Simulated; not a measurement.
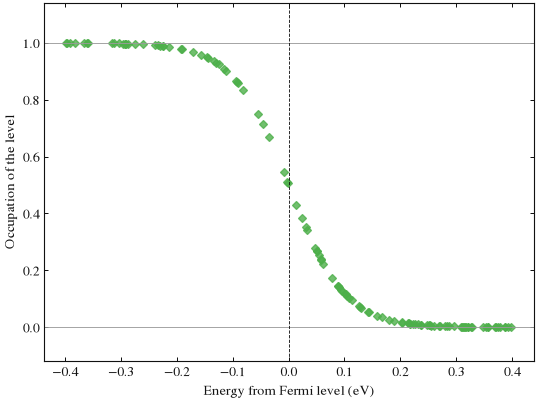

Occupations of the one-electron levels of the k mesh against their energy, from a run on TiRh, space group P4/mmm (No. 123), 2 atoms in the cell, with the program.

> Name the smearing function and its width.

Fermi-Dirac smearing with a width of 0.05 eV. The occupations stay between 0 and 1 and have long exponential tails; the slope at the Fermi level is 1/(4 × width).

Run time: the run behind this (2 atoms in its input) took 76 s of wall time on one thread of Arm Neoverse V2. The host was shared with other jobs. The program was a development build.
